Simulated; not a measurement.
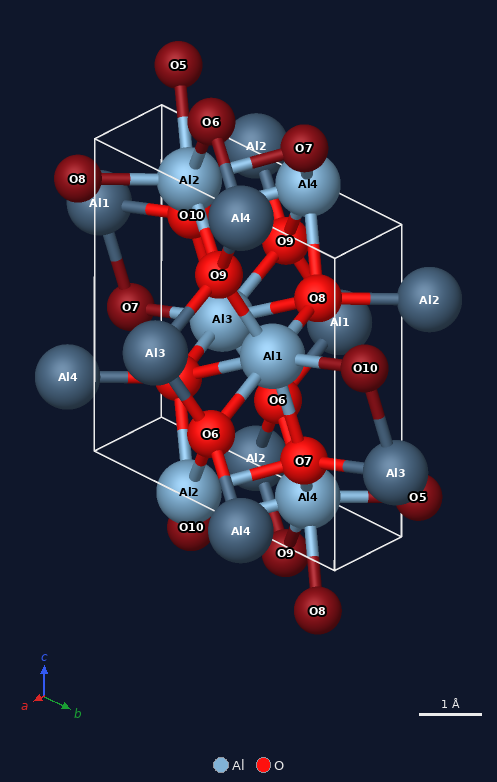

The structure (ball-and-stick view of the reduced cell, seen slightly off an axis; neighbours outside the cell are drawn fainter; atoms are numbered from 1 in the order of the input). An atom can appear more than once, as a periodic image. Near neighbours in the periodic cell (some may lie outside the picture): Al has 6 O at 1.81 to 1.99 Å; O has 4 Al at 1.81 to 1.99 Å.

**Al₂O₃: single-point calculation**

The run: single-point calculation of Al₂O₃ (P1, 10 atoms in the cell). Method and program: DFT LDA, scalar-relativistic, plane waves, PAW, no spin polarisation.

The structure derives from an entry of the Crystallography Open Database. It belongs to a series of runs on one base structure; here: cell sheared at random, sigma 0.01, atoms nudged by 0.01 A. Figures and captions count atoms from 1; the log counts them from 0 in places.

Input
```yaml
crystal:
  lattice:
    - [2.3526362861, 1.3466931148, 4.3615432564]
    - [-2.3539540879, 1.3278794239, 4.3682456703]
    - [-0.0169520351, -2.7097205651, 4.3760612484]
  atoms:
    - { symbol: Al, position: [0.8558094455, 0.8484687134, 0.8506604927] }
    - { symbol: Al, position: [0.6475668735, 0.6452129551, 0.6500516533] }
    - { symbol: Al, position: [0.1480794414, 0.1517522852, 0.1439988626] }
    - { symbol: Al, position: [0.3467972144, 0.3589107167, 0.3505691266] }
    - { symbol: O, position: [0.0561587729, 0.4460908409, 0.7483401718] }
    - { symbol: O, position: [0.7513628195, 0.0552194242, 0.4459719288] }
    - { symbol: O, position: [0.446888281, 0.748620988, 0.0541772237] }
    - { symbol: O, position: [0.9434096885, 0.5530162296, 0.2531437711] }
    - { symbol: O, position: [0.2486768469, 0.941651785, 0.5601182005] }
    - { symbol: O, position: [0.5552506164, 0.2510560618, 0.9429685689] }
basis:
  ecutwfc: 420
kpoints:
  mp_grid: { grid: [6, 6, 6] }
hamiltonian:
  xc: lda
scf:
  occupations: { method: gaussian, width: 0.05 }
output:
  forces: true
  stress: true
  eigenvalues: true
  write_density: true
  write_potential: true
  elf: true
  volumetric_format: npy
```

Run on 2 threads of Intel Xeon (Granite Rapids), 16 GiB of memory available, shared host.

Launch command:
```bash
dft run input.yaml --threads 2 --pin off --max-ram 5120MiB --backend cpu --events-out ev --progress --plain --runs-dir out
```

What the program printed
```
Engine: dft, x86_64-unknown-linux-gnu
Pseudopotentials: kind: paw
Pseudopotential: Al, paw, valence charge 3, recommended cutoff 420 eV (normal), Al.paw
Pseudopotential: O, paw, valence charge 6, recommended cutoff 420 eV (normal), O.paw
Functional definition: SPW92
  exchange = slater_x
  correlation = pw_c
Crystal: 10 atoms, lattice volume = 83.210 Å³
Basis set: ecut = 420 eV, 1617 PW (Γ)
Bands: 34, of which v1, the nominal top of the filled ones, is band 24 counted from 1 (23 counted from 0)
Symmetry: 1 space group operations
Space group: P1 (ITA 1), of the structure as read, at distance tolerance 4.4e-5 Å
k-points: 112 of 216 (time reversal used)
Non-local potential: Al, projectors of the file, l = 0: 2, l = 1: 2, l = 2: 1
Non-local potential: O, projectors of the file, l = 0: 2, l = 1: 2, l = 2: 1
PAW form: soft (Blöchl's): semilocal exchange-correlation on the pseudo side does not see the compensation charge
PAW frozen core: Al, regenerated for the run's functional, and the local potential with it (the file was generated under x = pbe(κ = 0.804, μ = 0.2195149727645171), c = pbe(β = 0.06672455060314922))
PAW frozen core: O, regenerated for the run's functional, and the local potential with it (the file was generated under x = pbe(κ = 0.804, μ = 0.2195149727645171), c = pbe(β = 0.06672455060314922))
PAW one-centre angular grid: Al, 110 points (default); XC on 64 Gauss nodes
PAW one-centre angular grid: O, 110 points (default); XC on 64 Gauss nodes
Initial density: superposition of atomic densities (neutral atoms: chi_scale 0, normalization atom), corrected by the library's trained network
Initial wavefunctions: pseudopotential atomic-orbital guess
Functional: x = slater, c = lda
SCF iter   1: F=—  HF=-5399.839633 eV  |F-HF|=—  |Δ(HF+E_count)|=         —  Δρ=1.74e-2  dr2=2.16e-1  ethr=1.77e-3  ⟨swp⟩=7.7  Hψ=20778  notcnv=0  defer=53
preconditioner: auto → Resta (q_TF=auto, 2.489 Å⁻¹)  ε∞=3.6  [insulator: Δε(μ)=6.208 eV  Ē_g=17.459 eV  σ=0.050 eV  W_gap=1.00  n_scr=20 (ndim 8)  ℏωp=28.2 eV  f_vac=0.000  D(μ)=0.00/eV (n_scr^D=0)  ε∞_Penn≈3.6]
SCF iter   2: F=—  HF=-5399.773450 eV  |F-HF|=—  |Δ(HF+E_count)|=   6.62e-2  Δρ=4.01e-3  dr2=5.42e-3  ethr=4.51e-4  ⟨swp⟩=2.6  Hψ=7520  notcnv=0  defer=436
SCF iter   3: F=—  HF=-5399.771930 eV  |F-HF|=—  |Δ(HF+E_count)|=   1.52e-3  Δρ=1.97e-3  dr2=1.63e-3  ethr=1.13e-5  ⟨swp⟩=1.2  Hψ=3474  notcnv=0  defer=436
SCF iter   4: F=—  HF=-5399.771326 eV  |F-HF|=—  |Δ(HF+E_count)|=   6.04e-4  Δρ=1.57e-4  dr2=1.34e-5  ethr=3.40e-6  ⟨swp⟩=2.0  Hψ=5414  notcnv=0  defer=436
SCF iter   5: F=—  HF=-5399.771325 eV  |F-HF|=—  |Δ(HF+E_count)|=   9.11e-7  Δρ=1.13e-4  dr2=7.38e-6  ethr=2.78e-8  ⟨swp⟩=2.0  Hψ=5838  notcnv=0  defer=436
SCF iter   6: F=—  HF=-5399.771323 eV  |F-HF|=—  |Δ(HF+E_count)|=   1.89e-6  Δρ=1.35e-5  dr2=1.12e-7  ethr=1.54e-8  ⟨swp⟩=2.1  Hψ=5324  notcnv=0  defer=436
SCF iter   7: F=-5399.771323 eV  HF=-5399.771323 eV  |F-HF|=2.55e-11  |Δ(HF+E_count)|=   2.91e-9  Δρ=3.06e-6  dr2=8.16e-9  ethr=2.08e-10  ⟨swp⟩=14.8  Hψ=26260  notcnv=0
SCF 1 converged in 7 iterations: F = -5399.771323 eV  dr2 = 8.16e-9
  greatest PAW one-centre occupation: 0.855 electrons in one spin orbital (limit 2), on the O atom at site 4 (counted from 0), in its partial waves of l = 0
SCF converged after 7 iterations
Free energy (F): -5399.771323 eV
Harris-Foulkes:  -5399.771323 eV  (|F-HF|=2.55e-11)
Internal energy: -5399.771323 eV  (E = F + TS)
E sigma→0 (E₀):  -5399.771323 eV
Fermi energy:    10.940554 eV
--- Per-component energies (eV) ---
  E_band       = 62.210703
  E_kinetic    = 1180.955727
  E_local      = -1960.769110  (includes V_loc(G=0)·N_el)
  E_nonlocal   = 339.560873
  E_hartree    = 719.332124
  E_xc         = -605.283362
  E_vxc        = -693.504831  (∫ρ·V_xc dr)
  E_paw        = -2661.264940  (= ΣΔE_a)
  E_vpaw       = -242.712606  (= ΣTr[D̂ρ^β])
  E_aug_tail   = 0.015465  (compensation charges beyond the density's cutoff)
  E_ewald      = -2413.122495
  E_core_change = 0.804395  (= ΣΔE_core)
  E_smearing   = -0.000000  (= −TS)
  E_closure    = -0.000000  (closes the sum)
  Σ components = -5399.771323   (vs F -5399.771323, Δ=0.00e0)
--- Forces (eV/Å), atoms counted from 1 ---
  atom   1  Al    -0.50606136    -0.08047141    -0.11305516
  atom   2  Al    -0.25549170     0.32799601     0.26324059
  atom   3  Al     0.40468488    -0.29943590     0.16890560
  atom   4  Al     0.65199395    -0.27750409    -0.17923041
  atom   5  O      0.12133679    -0.08593464    -0.05935307
  atom   6  O     -0.26862948     0.22135746    -0.28664973
  atom   7  O     -0.29442205    -0.07499435     0.17950878
  atom   8  O     -0.13060431     0.19943439     0.00991150
  atom   9  O      0.07770489     0.30113182     0.12208040
  atom  10  O      0.19948879    -0.23157942    -0.10535803
  max |Σ_I F_I| component: 4.54e-7 eV/Å
--- Stress (GPa, compression-positive) ---
        2.352540      -1.558936       0.175170
       -1.558936       6.015378       1.010547
        0.175170       1.010546      -6.478674
  P = ⅓ Tr σ = 0.6297 GPa (6.297 kbar)
--- Band table (eV; the first three rows and the last of 112) ---
  k-point 0: bands = ["-11.5169", "-9.1261", "-8.7232", "-8.6117", "-8.4050", "-8.2824", "0.4680", "1.6598", "1.8991", "2.0317", "3.0808", "3.1454", "3.2364", "4.2508", "4.6375", "6.0117", "6.1568", "6.3200", "6.3297", "7.1786", "7.1935", "7.5003", "7.6679", "7.7627", "14.1184", "16.9900", "18.3921", "18.8304", "19.0637", "19.4833", "19.7235", "19.8331", "19.9564", "21.6215"]
  k-point 1: bands = ["-11.3630", "-9.1590", "-8.7937", "-8.7128", "-8.4733", "-8.3073", "0.6440", "1.3465", "1.8158", "2.4972", "2.6180", "3.1255", "4.0933", "4.8545", "4.9013", "5.5836", "6.1274", "6.2130", "6.3831", "6.8570", "6.9104", "7.3229", "7.4955", "7.6446", "14.7261", "17.4834", "17.8847", "18.8055", "18.9172", "18.9969", "19.9368", "20.0466", "20.4906", "20.9024"]
  k-point 2: bands = ["-10.9246", "-9.5793", "-8.8141", "-8.7501", "-8.6202", "-8.4070", "0.9062", "1.3840", "1.5775", "2.4343", "3.2472", "3.6870", "4.3801", "5.1711", "5.3892", "5.5156", "5.8095", "5.9790", "6.1872", "6.2116", "6.7554", "7.1043", "7.3738", "7.4483", "15.9879", "17.4198", "17.8302", "18.2046", "18.7029", "19.0108", "20.0069", "20.1387", "20.3005", "20.9936"]
  k-point 111: bands = ["-10.5164", "-10.4886", "-8.6134", "-8.5601", "-8.4878", "-8.4453", "1.9484", "2.0007", "3.0083", "3.0250", "3.0691", "3.1123", "3.3766", "3.3934", "5.2729", "5.3034", "5.4452", "5.5306", "5.5868", "5.6006", "7.3257", "7.3497", "7.3975", "7.4172", "16.5279", "16.5614", "18.6118", "18.6884", "20.1664", "20.2058", "20.2372", "20.3128", "20.4053", "20.4871"]
```

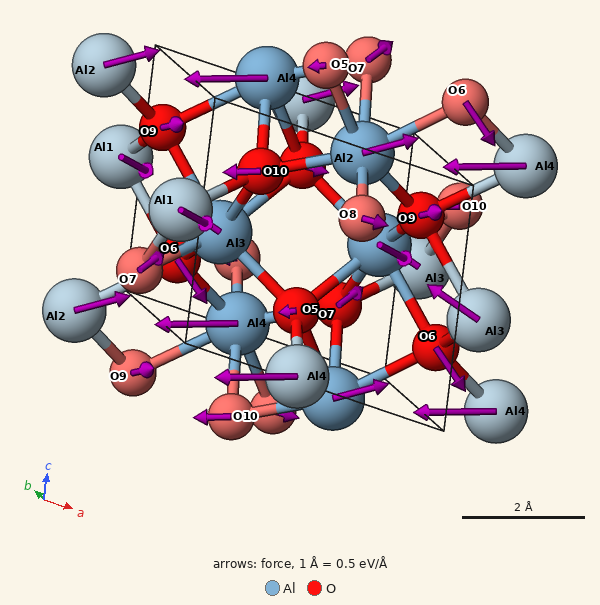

Forces on the atoms as pink arrows (ball-and-stick view of the reduced cell, seen slightly off an axis; neighbours outside the cell are drawn fainter; atoms are numbered from 1 in the order of the input). The largest act on Al4 (0.73 eV/Å); Al3 (0.53 eV/Å); Al1 (0.52 eV/Å); Al2 (0.49 eV/Å), among others. The geometry is not a stationary point of this energy.

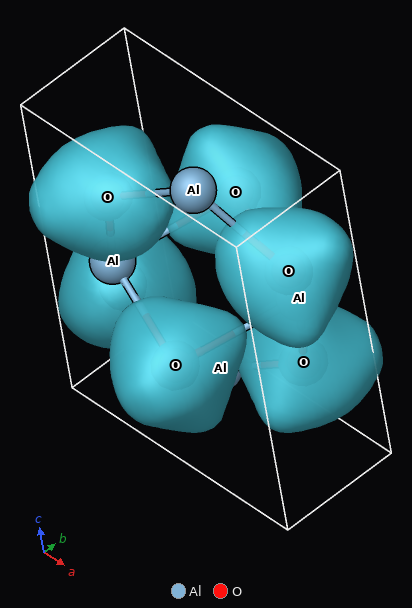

Isosurface of the ELF at 0.65 (cyan), seen slightly off an axis. Core shells and regions of very low density are left out. Sticks mark near contacts. The outline is the cell set on symmetry axes. Profiles from the grid: Al–O (1.81 Å): the ELF is about 0.85 at the midpoint. Al–O (1.86 Å): the ELF is about 0.80 at the midpoint. In a PAW calculation such maps are meaningful between the atoms, not at the nuclei.

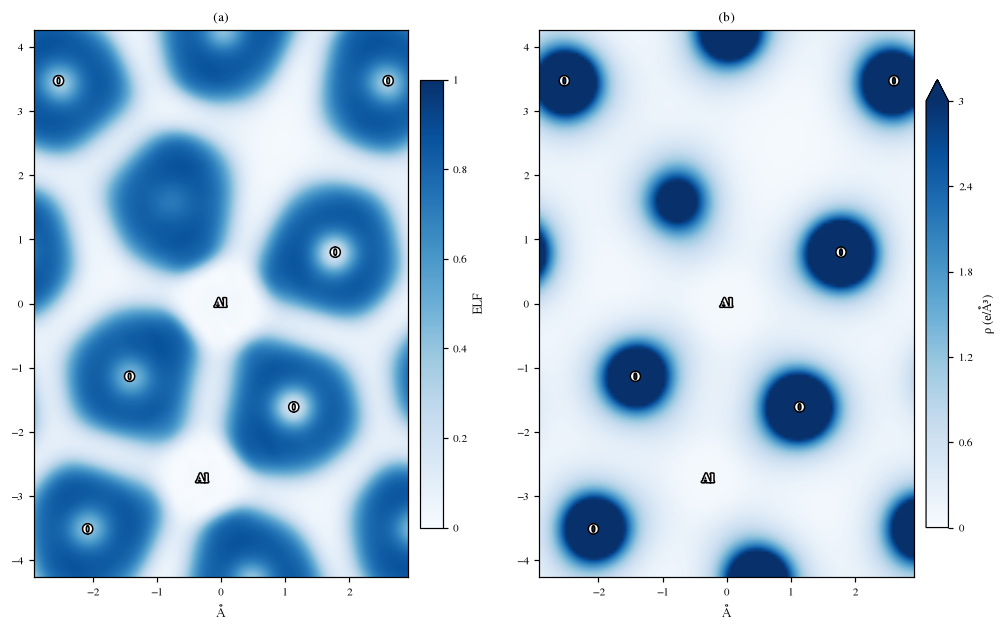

(a) ELF; (b) valence electron density on the (110) plane of the conventional cell. Atoms in the plane: Al and O. Al–O (1.82 Å): the density is about 0.7 e/Å³ at the midpoint; the ELF is about 0.85 at the midpoint. Al–O (1.84 Å): ρ is about 0.67 e/Å³ halfway; the ELF is about 0.80 at the midpoint. Al–O (1.95 Å): ρ at the midpoint is about 0.54 e/Å³; the ELF is about 0.75 at the midpoint. Al–O (1.99 Å): ρ is about 0.5 e/Å³ halfway; the ELF is about 0.75 at the midpoint. Away from the nuclei the density in this plane falls to 0.04 e/Å³ at its lowest.

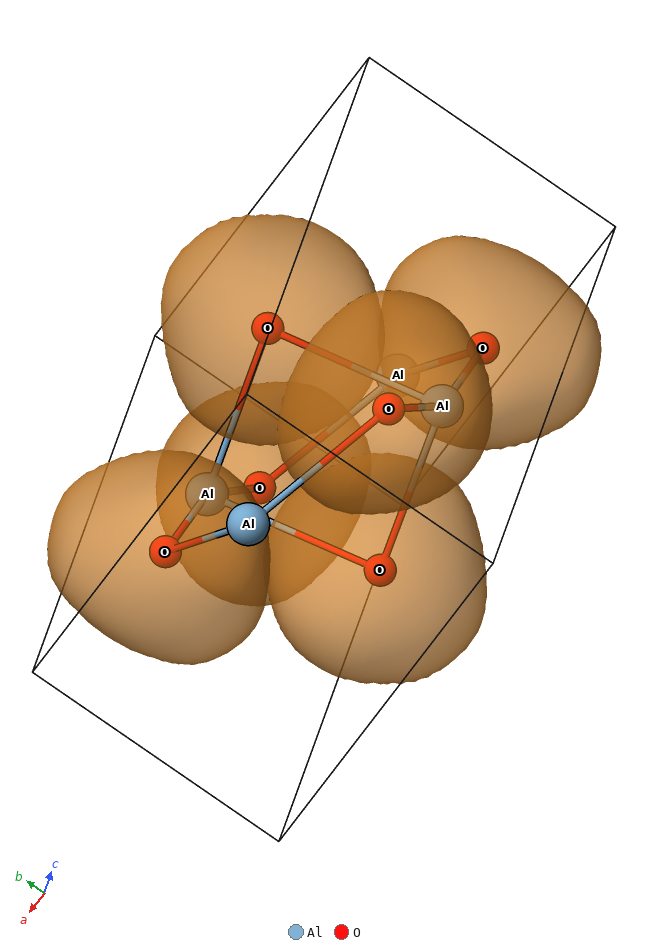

Isosurface of the valence pseudo-density at 0.3 e/Å³ (orange), seen at an oblique angle. Sticks mark near contacts. The outline is the cell set on symmetry axes. At this value the density breaks into separate islands; it holds about 80 % of the electrons treated as valence. On the grid the lowest density along these lines, outside the cores, is 0.57 e/Å³ (Al–O, 1.81 Å), 0.51 e/Å³ (Al–O, 1.86 Å), 0.44 e/Å³ (Al–O, 1.94 Å) and 0.4 e/Å³ (Al–O, 1.99 Å).

Summary

```csv
quantity,value
outcome,converged
space group (tolerance 0.01 Å),P1 (1)
electrons treated,48
free energy,−5399.7713 eV
Fermi energy,10.941 eV
gap on the k-point mesh,6.36 eV
pressure,0.63 GPa
largest force (length of the vector),0.731 eV/Å
wall time,10 s (CPU time 20 s)
peak memory,0.54 GiB
```
